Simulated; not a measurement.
## Run report: ZnF₂, elastic-constant calculation (part 1 of 2)

ZnF₂ (P4₂/mnm, 6 atoms in the cell), computed with DFT, LDA, PAW with the program's default frozen-core files, scalar-relativistic; elastic constants from stresses of strained cells, no spin polarisation.

The structure derives from an entry of the Crystallography Open Database. It belongs to a series of runs on one base structure; here: ions clamped, PAW files.

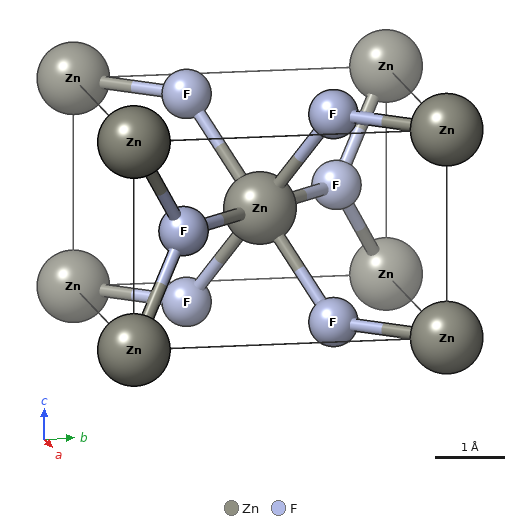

Fig. 1: The structure (ball-and-stick view of the cell of the calculation, seen slightly off an axis). An atom can appear more than once, as a periodic image.

Input:
```yaml
crystal:
  lattice:
    - [4.63066924847, 0.0, 0.0]
    - [0.0, 4.63066924847, 0.0]
    - [0.0, 0.0, 3.08797962284]
  atoms:
    - { symbol: Zn, position: [0.0, 0.0, 0.0] }
    - { symbol: Zn, position: [0.5, 0.5, 0.5] }
    - { symbol: F, position: [0.303274454313, 0.303274454313, 0.0] }
    - { symbol: F, position: [0.196725545687, 0.803274454313, 0.5] }
    - { symbol: F, position: [0.696725545687, 0.696725545687, 0.0] }
    - { symbol: F, position: [0.803274454313, 0.196725545687, 0.5] }
kpoints:
  mp_grid: { grid: [4, 4, 6] }
scf:
  occupations: { method: fixed }
hamiltonian:
  xc: lda
  pseudopotentials: { kind: paw }
elastic:
  mode: clamped_ion
  stencil: two_point
  amplitude: 0.005
```

Hardware: 2 threads of Intel Xeon (Granite Rapids), 32 GiB of memory available, shared host.

Run as:
```bash
dft run input.yaml --threads 2 --pin off --max-ram 6144MiB --backend cpu --events-out ev --progress --plain --runs-dir out
```

What the program printed:
```
Engine: dft, x86_64-unknown-linux-gnu
Pseudopotentials: kind: paw
Pseudopotential: Zn, paw, valence charge 12, recommended cutoff 420 eV (normal), Zn.paw
Pseudopotential: F, paw, valence charge 7, recommended cutoff 420 eV (normal), F.paw
Functional definition: SPW92
  exchange = slater_x
  correlation = pw_c
Crystal: 6 atoms, lattice volume = 66.216 Å³
Basis set: ecut = 420 eV, 1259 PW (Γ)
Bands: 32, of which v1, the nominal top of the filled ones, is band 26 counted from 1 (25 counted from 0)
Symmetry: 16 space group operations
Space group: P42/mnm (ITA 136), of the structure as read, at distance tolerance 4.0e-5 Å
k-points: 24 of 96
Non-local potential: Zn, projectors of the file, l = 0: 2, l = 1: 2, l = 2: 3, l = 3: 1
Non-local potential: F, projectors of the file, l = 0: 2, l = 1: 2, l = 2: 1
PAW form: soft (Blöchl's): semilocal exchange-correlation on the pseudo side does not see the compensation charge
PAW frozen core: Zn, regenerated for the run's functional, and the local potential with it (the file was generated under x = pbe(κ = 0.804, μ = 0.2195149727645171), c = pbe(β = 0.06672455060314922))
PAW frozen core: F, regenerated for the run's functional, and the local potential with it (the file was generated under x = pbe(κ = 0.804, μ = 0.2195149727645171), c = pbe(β = 0.06672455060314922))
PAW one-centre angular grid: Zn, 590 points (default); XC on 64 Gauss nodes
PAW one-centre angular grid: F, 110 points (default); XC on 64 Gauss nodes
Initial density: superposition of atomic densities (neutral atoms: chi_scale 0, normalization atom), corrected by the library's trained network
Initial wavefunctions: pseudopotential atomic-orbital guess
Functional: x = slater, c = lda
SCF iter   1: F=—  HF=-9670.350581 eV  |F-HF|=—  |Δ(HF+E_count)|=         —  Δρ=2.32e-2  dr2=2.37e-1  ethr=1.77e-3  ⟨swp⟩=5.2  Hψ=2901  notcnv=0  defer=92
preconditioner: auto → Resta (q_TF=auto, 2.621 Å⁻¹)  ε∞=5.1  [insulator: Δε(μ)=3.284 eV  Ē_g=16.179 eV  n_scr=18 (ndim 8)  ℏωp=32.9 eV  f_vac=0.109  ε∞_Penn≈5.1]
SCF iter   2: F=—  HF=-9670.278983 eV  |F-HF|=—  |Δ(HF+E_count)|=   7.16e-2  Δρ=4.62e-3  dr2=5.36e-3  ethr=4.56e-4  ⟨swp⟩=2.6  Hψ=1574  notcnv=0  defer=94
SCF iter   3: F=—  HF=-9670.277806 eV  |F-HF|=—  |Δ(HF+E_count)|=   1.18e-3  Δρ=2.44e-3  dr2=1.98e-3  ethr=1.03e-5  ⟨swp⟩=2.0  Hψ=770  notcnv=0  defer=95
SCF iter   4: F=—  HF=-9670.277257 eV  |F-HF|=—  |Δ(HF+E_count)|=   5.49e-4  Δρ=3.19e-4  dr2=3.35e-5  ethr=3.80e-6  ⟨swp⟩=2.9  Hψ=1166  notcnv=0  defer=61
SCF iter   5: F=—  HF=-9670.277261 eV  |F-HF|=—  |Δ(HF+E_count)|=   3.93e-6  Δρ=1.43e-4  dr2=1.06e-5  ethr=6.45e-8  ⟨swp⟩=2.0  Hψ=1251  notcnv=0  defer=45
SCF iter   6: F=—  HF=-9670.277260 eV  |F-HF|=—  |Δ(HF+E_count)|=   1.41e-6  Δρ=2.71e-5  dr2=6.16e-7  ethr=2.03e-8  ⟨swp⟩=2.0  Hψ=1223  notcnv=0  defer=45
SCF iter   7: F=—  HF=-9670.277260 eV  |F-HF|=—  |Δ(HF+E_count)|=   6.93e-7  Δρ=7.37e-6  dr2=5.60e-8  ethr=1.18e-9  ⟨swp⟩=2.3  Hψ=1354  notcnv=0  defer=45
SCF iter   8: F=—  HF=-9670.277260 eV  |F-HF|=—  |Δ(HF+E_count)|=   8.54e-9  Δρ=1.84e-6  dr2=2.95e-9  ethr=1.08e-10  ⟨swp⟩=2.0  Hψ=1270  notcnv=0  defer=45
SCF iter   9: F=—  HF=-9670.277260 eV  |F-HF|=—  |Δ(HF+E_count)|=  1.60e-10  Δρ=4.27e-7  dr2=1.23e-10  ethr=5.67e-12  ⟨swp⟩=2.3  Hψ=1309  notcnv=0  defer=45
SCF iter  10: F=—  HF=-9670.277260 eV  |F-HF|=—  |Δ(HF+E_count)|=  3.27e-11  Δρ=7.42e-8  dr2=4.01e-12  ethr=2.36e-13 (applied; sched 1.00e-12)  ⟨swp⟩=2.0  Hψ=1308  notcnv=0  defer=45
SCF iter  11: F=—  HF=-9670.277260 eV  |F-HF|=—  |Δ(HF+E_count)|=  3.64e-12  Δρ=2.62e-8  dr2=2.56e-13  ethr=7.70e-15 (applied; sched 1.00e-12)  ⟨swp⟩=2.0  Hψ=1218  notcnv=0  defer=45
SCF iter  12: F=-9670.277260 eV  HF=-9670.277260 eV  |F-HF|=3.64e-12  |Δ(HF+E_count)|=  1.82e-12  Δρ=3.81e-9  dr2=3.85e-15  ethr=1.00e-12  ⟨swp⟩=8.7  Hψ=3441  notcnv=0
SCF 1 converged in 12 iterations: F = -9670.277260 eV  dr2 = 3.85e-15
  greatest PAW one-centre occupation: 0.996 electrons in one spin orbital (limit 2), on the Zn atom at site 1 (counted from 0), in its partial waves of l = 2
Crystal: 6 atoms, lattice volume = 65.885 Å³
Symmetry: 8 space group operations
k-points: 36 of 96
Initial density: handed on by an earlier stage of this run
Initial wavefunctions: those handed on with the density
iter 1 solved again at ethr=7.86e-7 eV; its pass at ethr=3.10e-3 eV (dr2=4.09e-4 eV) is discarded
SCF iter   1: F=—  HF=-9670.276776 eV  |F-HF|=—  |Δ(HF+E_count)|=         —  Δρ=8.34e-4  dr2=3.73e-4  ethr=7.86e-7  ⟨swp⟩=2.0  Hψ=4733  notcnv=0  defer=144
preconditioner: auto → Resta (q_TF=auto, 2.623 Å⁻¹)  ε∞=5.1  [insulator: Δε(μ)=3.474 eV  Ē_g=16.353 eV  n_scr=18 (ndim 8)  ℏωp=33.0 eV  f_vac=0.096  ε∞_Penn≈5.1]
SCF iter   2: F=—  HF=-9670.276644 eV  |F-HF|=—  |Δ(HF+E_count)|=   1.31e-4  Δρ=3.38e-4  dr2=4.90e-5  ethr=7.18e-7  ⟨swp⟩=2.0  Hψ=1847  notcnv=0  defer=92
SCF iter   3: F=—  HF=-9670.276617 eV  |F-HF|=—  |Δ(HF+E_count)|=   2.73e-5  Δρ=1.96e-4  dr2=2.91e-5  ethr=9.43e-8  ⟨swp⟩=2.0  Hψ=1823  notcnv=0  defer=68
SCF iter   4: F=—  HF=-9670.276605 eV  |F-HF|=—  |Δ(HF+E_count)|=   1.21e-5  Δρ=5.90e-5  dr2=1.56e-6  ethr=5.59e-8  ⟨swp⟩=2.0  Hψ=1795  notcnv=0  defer=68
SCF iter   5: F=—  HF=-9670.276606 eV  |F-HF|=—  |Δ(HF+E_count)|=   1.11e-6  Δρ=1.85e-5  dr2=1.28e-7  ethr=3.00e-9  ⟨swp⟩=2.4  Hψ=1994  notcnv=0  defer=68
SCF iter   6: F=—  HF=-9670.276606 eV  |F-HF|=—  |Δ(HF+E_count)|=   1.81e-8  Δρ=5.88e-6  dr2=2.06e-8  ethr=2.47e-10  ⟨swp⟩=2.0  Hψ=1998  notcnv=0  defer=68
SCF iter   7: F=—  HF=-9670.276606 eV  |F-HF|=—  |Δ(HF+E_count)|=   4.96e-9  Δρ=1.64e-6  dr2=2.43e-9  ethr=3.95e-11  ⟨swp⟩=2.1  Hψ=1813  notcnv=0  defer=68
SCF iter   8: F=—  HF=-9670.276606 eV  |F-HF|=—  |Δ(HF+E_count)|=  6.86e-10  Δρ=2.79e-7  dr2=7.24e-11  ethr=4.68e-12  ⟨swp⟩=2.0  Hψ=1916  notcnv=0  defer=68
SCF iter   9: F=—  HF=-9670.276606 eV  |F-HF|=—  |Δ(HF+E_count)|=  2.73e-11  Δρ=5.15e-8  dr2=2.09e-12  ethr=1.39e-13 (applied; sched 1.00e-12)  ⟨swp⟩=2.0  Hψ=1731  notcnv=0  defer=68
SCF iter  10: F=-9670.276606 eV  HF=-9670.276606 eV  |F-HF|=1.82e-12  |Δ(HF+E_count)|=  1.82e-12  Δρ=7.33e-9  dr2=2.81e-14  ethr=1.00e-12  ⟨swp⟩=2.2  Hψ=4327  notcnv=0
SCF 2 converged in 10 iterations: F = -9670.276606 eV  dr2 = 2.81e-14
Crystal: 6 atoms, lattice volume = 66.547 Å³
Basis set: ecut = 420 eV, 1267 PW (Γ)
iter 1 solved again at ethr=6.47e-10 eV; its pass at ethr=3.10e-3 eV (dr2=3.36e-7 eV) is discarded
SCF iter   1: F=—  HF=-9670.275567 eV  |F-HF|=—  |Δ(HF+E_count)|=         —  Δρ=1.37e-4  dr2=3.09e-7  ethr=6.47e-10  ⟨swp⟩=2.9  Hψ=5252  notcnv=0  defer=74
preconditioner: auto → Resta (q_TF=auto, 2.618 Å⁻¹)  ε∞=5.1  [insulator: Δε(μ)=3.449 eV  Ē_g=16.265 eV  n_scr=18 (ndim 8)  ℏωp=32.8 eV  f_vac=0.098  ε∞_Penn≈5.1]
SCF iter   2: F=—  HF=-9670.275576 eV  |F-HF|=—  |Δ(HF+E_count)|=   8.92e-6  Δρ=6.93e-5  dr2=8.73e-8  ethr=5.94e-10  ⟨swp⟩=1.6  Hψ=1376  notcnv=0  defer=74
SCF iter   3: F=—  HF=-9670.275579 eV  |F-HF|=—  |Δ(HF+E_count)|=   3.05e-6  Δρ=9.09e-6  dr2=1.32e-8  ethr=1.68e-10  ⟨swp⟩=2.0  Hψ=1725  notcnv=0  defer=74
SCF iter   4: F=—  HF=-9670.275579 eV  |F-HF|=—  |Δ(HF+E_count)|=   2.14e-8  Δρ=9.81e-7  dr2=3.71e-10  ethr=2.55e-11  ⟨swp⟩=2.0  Hψ=1875  notcnv=0  defer=74
SCF iter   5: F=—  HF=-9670.275579 eV  |F-HF|=—  |Δ(HF+E_count)|=  1.42e-10  Δρ=4.62e-7  dr2=1.26e-10  ethr=7.13e-13 (applied; sched 1.00e-12)  ⟨swp⟩=2.2  Hψ=1933  notcnv=0  defer=74
SCF iter   6: F=—  HF=-9670.275579 eV  |F-HF|=—  |Δ(HF+E_count)|=  5.46e-11  Δρ=7.35e-8  dr2=2.65e-12  ethr=2.43e-13 (applied; sched 1.00e-12)  ⟨swp⟩=2.4  Hψ=1953  notcnv=0  defer=74
SCF iter   7: F=—  HF=-9670.275579 eV  |F-HF|=—  |Δ(HF+E_count)|=  3.64e-12  Δρ=1.58e-8  dr2=1.30e-13  ethr=5.10e-15 (applied; sched 1.00e-12)  ⟨swp⟩=2.5  Hψ=2014  notcnv=0  defer=74
SCF iter   8: F=-9670.275579 eV  HF=-9670.275579 eV  |F-HF|=0.00e0  |Δ(HF+E_count)|=    0.00e0  Δρ=4.76e-9  dr2=1.41e-14  ethr=1.00e-12  ⟨swp⟩=3.9  Hψ=3622  notcnv=0
SCF 3 converged in 8 iterations: F = -9670.275579 eV  dr2 = 1.41e-14
  greatest PAW one-centre occupation: 0.995 electrons in one spin orbital (limit 2), on the Zn atom at site 0 (counted from 0), in its partial waves of l = 2
iter 1 solved again at ethr=9.78e-7 eV; its pass at ethr=3.10e-3 eV (dr2=5.09e-4 eV) is discarded
SCF iter   1: F=—  HF=-9670.276196 eV  |F-HF|=—  |Δ(HF+E_count)|=         —  Δρ=8.90e-4  dr2=4.26e-4  ethr=9.78e-7  ⟨swp⟩=2.0  Hψ=3159  notcnv=0  defer=95
preconditioner: auto → Resta (q_TF=auto, 2.623 Å⁻¹)  ε∞=5.1  [insulator: Δε(μ)=3.492 eV  Ē_g=16.368 eV  n_scr=18 (ndim 8)  ℏωp=33.0 eV  f_vac=0.096  ε∞_Penn≈5.1]
SCF iter   2: F=—  HF=-9670.276042 eV  |F-HF|=—  |Δ(HF+E_count)|=   1.54e-4  Δρ=3.43e-4  dr2=5.42e-5  ethr=8.20e-7  ⟨swp⟩=2.0  Hψ=1229  notcnv=0  defer=68
SCF iter   3: F=—  HF=-9670.276010 eV  |F-HF|=—  |Δ(HF+E_count)|=   3.25e-5  Δρ=2.02e-4  dr2=3.32e-5  ethr=1.04e-7  ⟨swp⟩=2.0  Hψ=1225  notcnv=0  defer=45
SCF iter   4: F=—  HF=-9670.275994 eV  |F-HF|=—  |Δ(HF+E_count)|=   1.62e-5  Δρ=6.19e-5  dr2=1.75e-6  ethr=6.38e-8  ⟨swp⟩=2.0  Hψ=1198  notcnv=0  defer=45
SCF iter   5: F=—  HF=-9670.275995 eV  |F-HF|=—  |Δ(HF+E_count)|=   1.15e-6  Δρ=3.57e-5  dr2=4.29e-7  ethr=3.37e-9  ⟨swp⟩=2.0  Hψ=1208  notcnv=0  defer=45
SCF iter   6: F=—  HF=-9670.275995 eV  |F-HF|=—  |Δ(HF+E_count)|=   1.20e-7  Δρ=5.57e-6  dr2=2.08e-8  ethr=8.25e-10  ⟨swp⟩=2.0  Hψ=1302  notcnv=0  defer=45
SCF iter   7: F=—  HF=-9670.275995 eV  |F-HF|=—  |Δ(HF+E_count)|=   1.22e-8  Δρ=1.70e-6  dr2=2.41e-9  ethr=4.00e-11  ⟨swp⟩=2.0  Hψ=1200  notcnv=0  defer=45
SCF iter   8: F=—  HF=-9670.275995 eV  |F-HF|=—  |Δ(HF+E_count)|=  6.86e-10  Δρ=2.59e-7  dr2=5.21e-11  ethr=4.64e-12  ⟨swp⟩=2.1  Hψ=1265  notcnv=0  defer=45
SCF iter   9: F=—  HF=-9670.275995 eV  |F-HF|=—  |Δ(HF+E_count)|=  2.73e-11  Δρ=7.34e-8  dr2=3.57e-12  ethr=1.00e-13 (applied; sched 1.00e-12)  ⟨swp⟩=2.6  Hψ=1272  notcnv=0  defer=45
SCF iter  10: F=-9670.275995 eV  HF=-9670.275995 eV  |F-HF|=3.64e-12  |Δ(HF+E_count)|=  1.82e-12  Δρ=1.18e-8  dr2=6.50e-14  ethr=1.00e-12  ⟨swp⟩=3.0  Hψ=2974  notcnv=0
SCF 4 converged in 10 iterations: F = -9670.275995 eV  dr2 = 6.50e-14
iter 1 solved again at ethr=3.85e-10 eV; its pass at ethr=3.10e-3 eV (dr2=2.00e-7 eV) is discarded
SCF iter   1: F=—  HF=-9670.275440 eV  |F-HF|=—  |Δ(HF+E_count)|=         —  Δρ=1.02e-4  dr2=1.95e-7  ethr=3.85e-10  ⟨swp⟩=2.9  Hψ=3546  notcnv=0  defer=50
preconditioner: auto → Resta (q_TF=auto, 2.618 Å⁻¹)  ε∞=5.1  [insulator: Δε(μ)=3.433 eV  Ē_g=16.253 eV  n_scr=18 (ndim 8)  ℏωp=32.8 eV  f_vac=0.098  ε∞_Penn≈5.1]
SCF iter   2: F=—  HF=-9670.275445 eV  |F-HF|=—  |Δ(HF+E_count)|=   5.12e-6  Δρ=5.21e-5  dr2=5.84e-8  ethr=3.75e-10  ⟨swp⟩=2.4  Hψ=1178  notcnv=0  defer=50
SCF iter   3: F=—  HF=-9670.275446 eV  |F-HF|=—  |Δ(HF+E_count)|=   1.71e-6  Δρ=1.07e-5  dr2=8.52e-9  ethr=1.12e-10  ⟨swp⟩=2.0  Hψ=1215  notcnv=0  defer=50
SCF iter   4: F=—  HF=-9670.275447 eV  |F-HF|=—  |Δ(HF+E_count)|=   5.66e-8  Δρ=8.20e-7  dr2=2.73e-10  ethr=1.64e-11  ⟨swp⟩=2.0  Hψ=1251  notcnv=0  defer=50
SCF iter   5: F=—  HF=-9670.275447 eV  |F-HF|=—  |Δ(HF+E_count)|=  2.04e-10  Δρ=1.09e-7  dr2=9.44e-12  ethr=5.25e-13 (applied; sched 1.00e-12)  ⟨swp⟩=2.1  Hψ=1304  notcnv=0  defer=50
SCF iter   6: F=—  HF=-9670.275447 eV  |F-HF|=—  |Δ(HF+E_count)|=  3.64e-12  Δρ=7.71e-8  dr2=2.22e-12  ethr=1.82e-14 (applied; sched 1.00e-12)  ⟨swp⟩=2.0  Hψ=1252  notcnv=0  defer=50
SCF iter   7: F=—  HF=-9670.275447 eV  |F-HF|=—  |Δ(HF+E_count)|=    0.00e0  Δρ=2.65e-8  dr2=3.05e-13  ethr=4.28e-15 (applied; sched 1.00e-12)  ⟨swp⟩=2.0  Hψ=1346  notcnv=0  defer=50
SCF iter   8: F=-9670.275447 eV  HF=-9670.275447 eV  |F-HF|=0.00e0  |Δ(HF+E_count)|=    0.00e0  Δρ=6.19e-9  dr2=2.59e-14  ethr=1.00e-12  ⟨swp⟩=4.0  Hψ=2620  notcnv=0
SCF 5 converged in 8 iterations: F = -9670.275447 eV  dr2 = 2.59e-14
  greatest PAW one-centre occupation: 0.995 electrons in one spin orbital (limit 2), on the Zn atom at site 1 (counted from 0), in its partial waves of l = 2
Crystal: 6 atoms, lattice volume = 66.215 Å³
Symmetry: 4 space group operations
k-points: 42 of 96
iter 1 solved again at ethr=4.87e-8 eV; its pass at ethr=3.10e-3 eV (dr2=2.53e-5 eV) is discarded
```

Cost: the LDA elastic-constant run behind this (6 atoms in its input) took 9.4 s of wall time on 2 threads of Intel Xeon 6975P-C (Granite Rapids). The machine was shared, and the program was a development build.
